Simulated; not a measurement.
**Run report: TaN, single-point calculation**

The run: single-point calculation of TaN (P6/mmm, 6 atoms in the cell). Method and program: DFT, PBE, plane waves, PAW, no spin polarisation.

The structure derives from an entry of the Crystallography Open Database.

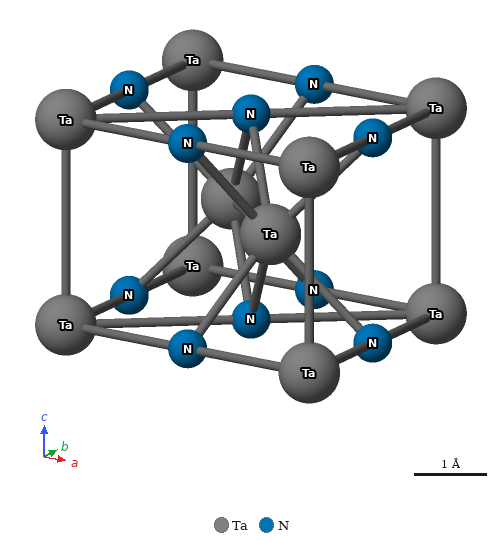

Fig. 1: The structure (ball-and-stick view of the cell of the calculation, seen slightly off an axis).

Input
```yaml
crystal:
  lattice:
    - [5.2884529398, 0.0, 0.0]
    - [-2.6442264699, 4.5799345926, 0.0]
    - [0.0, 0.0, 2.9267421297]
  atoms:
    - { symbol: Ta, position: [0.0, 0.0, 0.0] }
    - { symbol: Ta, position: [0.3333333333, 0.6666666667, 0.5] }
    - { symbol: Ta, position: [0.6666666667, 0.3333333333, 0.5] }
    - { symbol: "N", position: [0.5, 0.0, 0.0] }
    - { symbol: "N", position: [0.5, 0.5, 0.0] }
    - { symbol: "N", position: [0.0, 0.5, 0.0] }
basis:
  ecutwfc: 420
kpoints:
  mp_grid: { grid: [12, 12, 12] }
hamiltonian:
  xc: pbe
scf:
  occupations: { method: fermi_dirac, width: 0.15 }
  eigensolver: { kind: davidson }
output:
  forces: true
  eigenvalues: true
  stress: true
```

Hardware: 1 thread of Arm Neoverse V1, 24 GiB of memory available, shared host.

Launched with:
```bash
dft run input.yaml --threads 1 --pin off --max-ram 2560MiB --backend cpu --events-out ev --progress --plain --runs-dir out
```

The program's output
```
band count auto-derived: 34 (N_el = 54.0; filled up to band 27; 33 by the electrons, moments and atoms)
Engine: dft, aarch64-unknown-linux-gnu
Pseudopotentials: kind: paw
Pseudopotential: Ta, paw, valence charge 13, recommended cutoff 420 eV (normal), Ta.paw
Pseudopotential: N, paw, valence charge 5, recommended cutoff 420 eV (normal), N.paw
Functional definition: PBE
  parameter kappa = 0.804
  parameter beta = 0.06672455060314922
  exchange = pbe_x(kappa = kappa, mu = beta*pi^2/3)
  correlation = pbe_c(beta = beta)
Crystal: 6 atoms, lattice volume = 70.888 Å³
Basis set: ecut = 420 eV, 1347 PW (Γ), exchange–correlation on 72×72×40 points (8 copies of the dense FFT grid, shifted against one another)
Bands: 34, of which v1, the nominal top of the filled ones, is band 27 counted from 1 (26 counted from 0)
Symmetry: 24 space group operations
Space group: P6/mmm (ITA 191), of the structure as read, at distance tolerance 4.1e-5 Å
k-points: 133 of 1728
Non-local potential: Ta, projectors of the file, l = 0: 3, l = 1: 2, l = 2: 2, l = 3: 1
Non-local potential: N, projectors of the file, l = 0: 2, l = 1: 2, l = 2: 1
PAW form: soft (Blöchl's): semilocal exchange-correlation on the pseudo side does not see the compensation charge
PAW one-centre angular grid: Ta, 590 points (default); XC on 64 Gauss nodes
PAW one-centre angular grid: N, 110 points (default); XC on 64 Gauss nodes
Initial density: superposition of atomic densities (neutral atoms: chi_scale 0, normalization atom), corrected by the library's trained network
Initial wavefunctions: pseudopotential atomic-orbital guess
Functional: x = pbe(κ = 0.804, μ = 0.2195149727645171), c = pbe(β = 0.06672455060314922)
SCF iter   1: F=—  HF=-30953.127312 eV  |F-HF|=—  |Δ(HF+E_count)|=         —  Δρ=8.96e-3  dr2=9.13e-2  ethr=1.77e-3  ⟨swp⟩=5.1  Hψ=18413  notcnv=0
preconditioner: auto → Kerker (q_TF=auto, 2.607 Å⁻¹)  [metal: Δε(μ)=0.007 eV  Ē_g=9.244 eV  σ=0.150 eV  W_gap=0.01  n_scr=26 (ndim 8)  ℏωp=24.2 eV  f_vac=0.000  D(μ)=1.08/eV (n_scr^D=6)]
SCF iter   2: F=—  HF=-30953.113568 eV  |F-HF|=—  |Δ(HF+E_count)|=   1.37e-2  Δρ=3.82e-3  dr2=1.49e-2  ethr=1.69e-4  ⟨swp⟩=3.2  Hψ=8720  notcnv=0
iter 3 solved again at ethr=2.04e-6 eV; its pass at ethr=2.75e-5 eV (dr2=1.10e-3 eV) is discarded
SCF iter   3: F=—  HF=-30953.112875 eV  |F-HF|=—  |Δ(HF+E_count)|=   6.93e-4  Δρ=1.36e-3  dr2=1.17e-3  ethr=2.04e-6  ⟨swp⟩=3.4  Hψ=18892  notcnv=0
SCF iter   4: F=—  HF=-30953.112687 eV  |F-HF|=—  |Δ(HF+E_count)|=   1.88e-4  Δρ=4.72e-4  dr2=4.08e-4  ethr=2.04e-6  ⟨swp⟩=3.8  Hψ=9678  notcnv=0
SCF iter   5: F=—  HF=-30953.112629 eV  |F-HF|=—  |Δ(HF+E_count)|=   5.76e-5  Δρ=1.96e-4  dr2=2.87e-5  ethr=7.56e-7  ⟨swp⟩=3.6  Hψ=8769  notcnv=0
SCF iter   6: F=—  HF=-30953.112615 eV  |F-HF|=—  |Δ(HF+E_count)|=   1.48e-5  Δρ=5.20e-5  dr2=2.50e-6  ethr=5.32e-8  ⟨swp⟩=4.4  Hψ=11066  notcnv=0
SCF iter   7: F=—  HF=-30953.112614 eV  |F-HF|=—  |Δ(HF+E_count)|=   4.06e-7  Δρ=1.28e-5  dr2=1.48e-7  ethr=4.63e-9  ⟨swp⟩=3.7  Hψ=9222  notcnv=0
SCF iter   8: F=-30953.112614 eV  HF=-30953.112614 eV  |F-HF|=2.68e-9  |Δ(HF+E_count)|=   1.06e-8  Δρ=2.31e-6  dr2=3.59e-9  ethr=2.74e-10  ⟨swp⟩=4.4  Hψ=11389  notcnv=0
the search or the solves at the SCF's close seem to have found levels that the self-consistency loop had missed (the run counts 1). By its estimate they hold 1.59e-11 electrons. The energies and the density leave them out; if the run goes on with those levels, later outputs use occupations computed again with them
SCF 1 converged in 8 iterations: F = -30953.112614 eV  dr2 = 3.59e-9
  Residual-converged pass: ⟨swp⟩=3.1  Hψ=9382  notcnv=0  max |occ|·‖R‖ = 6.6e-6 eV (tolerance 6.7e-6 eV)  dr2=3.62e-9  dr2_onsite=1.63e-10  max |Δocc| = 1.1e-7
  greatest PAW one-centre occupation: 0.999 electrons in one spin orbital (limit 2), on the Ta atom at site 2 (counted from 0), in its partial waves of l = 0
SCF converged after 8 iterations
Free energy (F): -30953.112614 eV
Harris-Foulkes:  -30953.112614 eV  (|F-HF|=2.68e-9)
Internal energy: -30953.022515 eV  (E = F + TS)
E sigma→0 (E₀):  -30953.067564 eV
Entropy (-TS):   -0.090099 eV (-15.017 meV/atom)
Fermi energy:    18.690688 eV
--- Per-component energies (eV) ---
  E_band       = -262.120057
  E_kinetic    = 1491.254637
  E_local      = -2160.230567  (includes V_loc(G=0)·N_el)
  E_nonlocal   = 178.879180
  E_hartree    = 733.565326
  E_xc         = -836.679355
  E_vxc        = -842.869943  (∫ρ·V_xc dr)
  E_paw        = -25571.481586  (= ΣΔE_a)
  E_vpaw       = -396.285193  (= ΣTr[D̂ρ^β])
  E_aug_tail   = 0.000817  (compensation charges beyond the density's cutoff)
  E_ewald      = -4788.330968
  E_smearing   = -0.090099  (= −TS)
  E_closure    = -0.000000  (closes the sum)
  Σ components = -30953.112614   (vs F -30953.112614, Δ=0.00e0)
--- Forces (eV/Å), atoms counted from 1 ---
  atom   1  Ta     0.00000000     0.00000000     0.00000000
  atom   2  Ta     0.00000000     0.00000000     0.00000000
  atom   3  Ta     0.00000000    -0.00000000     0.00000000
  atom   4  N     -0.00000000     0.00000000     0.00000000
  atom   5  N      0.00000000     0.00000000     0.00000000
  atom   6  N      0.00000000    -0.00000000     0.00000000
  max |Σ_I F_I| component: 2.78e-17 eV/Å
--- Stress (GPa, compression-positive) ---
       -3.066363       0.000000       0.000000
        0.000000      -3.066363       0.000000
        0.000000       0.000000      -2.461083
  P = ⅓ Tr σ = -2.8646 GPa (-28.646 kbar)
--- Band table (eV; the first three rows and the last of 133) ---
  k-point 0: bands = ["-50.6512", "-50.6144", "-50.2357", "-17.4777", "-17.4777", "-17.1369", "-17.1369", "-16.9219", "-16.8113", "-16.8029", "-16.8029", "-16.0205", "0.5800", "3.5565", "3.5565", "8.7372", "11.7320", "11.7320", "12.8080", "12.8080", "13.3375", "15.6024", "15.6416", "15.6416", "16.2428", "16.6127", "17.5081", "17.5081", "19.5880", "19.5880", "19.6943", "20.7200", "20.7200", "21.4062"]
  k-point 1: bands = ["-50.6483", "-50.6116", "-50.2334", "-17.4684", "-17.4684", "-17.1277", "-17.1277", "-16.9827", "-16.8661", "-16.8010", "-16.8010", "-16.0630", "0.7265", "3.4954", "3.4954", "8.9811", "11.7420", "11.7420", "12.7350", "12.7350", "13.2889", "15.2722", "15.2722", "15.5374", "16.2765", "16.9220", "17.6593", "17.6593", "19.6785", "19.6785", "19.7697", "20.8478", "20.8478", "21.4597"]
  k-point 2: bands = ["-50.6405", "-50.6040", "-50.2271", "-17.4426", "-17.4426", "-17.1456", "-17.1021", "-17.1021", "-17.0134", "-16.7961", "-16.7961", "-16.1775", "1.1375", "3.3284", "3.3284", "9.6725", "11.7246", "11.7246", "12.5770", "12.5770", "12.8607", "14.6220", "14.6220", "15.8292", "16.3725", "17.7361", "18.0411", "18.0411", "19.0378", "19.0378", "19.9857", "21.1751", "21.1751", "21.7137"]
  k-point 132: bands = ["-50.5905", "-50.5905", "-50.2012", "-17.6849", "-17.6849", "-17.3783", "-17.1622", "-17.1622", "-16.9518", "-16.7783", "-16.7783", "-16.6140", "2.5731", "3.0012", "3.0012", "10.9622", "10.9622", "11.9143", "11.9143", "12.1622", "12.2101", "12.6400", "15.1173", "15.1173", "16.3658", "16.3658", "16.9570", "21.1544", "21.1598", "21.1598", "21.1731", "21.1731", "22.3104", "22.3104"]
```

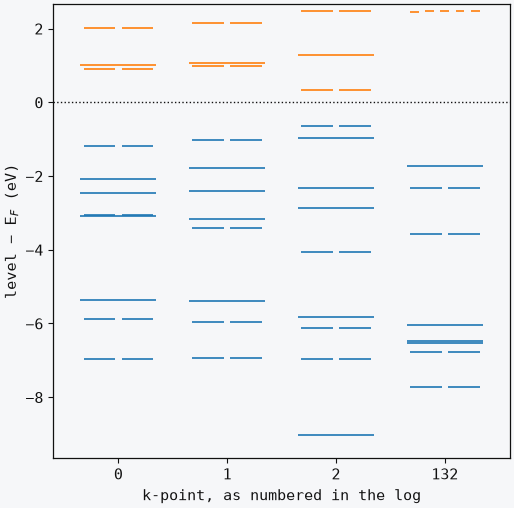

Fig. 2: Kohn–Sham levels near the Fermi level (dotted) at the few k-points that the log prints; levels within 0.02 eV of each other stand side by side. The system is metallic on the full mesh.

Results in brief

- outcome: converged
- space group (tolerance 0.01 Å): P6/mmm (191)
- electrons treated: 54
- free energy: −30953.1126 eV
- Fermi energy: 18.691 eV
- gap on the k-point mesh: none (metallic)
- pressure: −2.86 GPa
- largest force (length of the vector): under 0.001 eV/Å
- wall time: 24 s
- peak memory: 0.44 GiB

Remarks

Settings chosen away from the usual ones: scf.eigensolver.kind set to davidson; scf.occupations.method set to fermi_dirac (from gaussian); scf.occupations.width set to 0.15 (from 0.1). Spin–orbit coupling is left out, which matters for Ta.
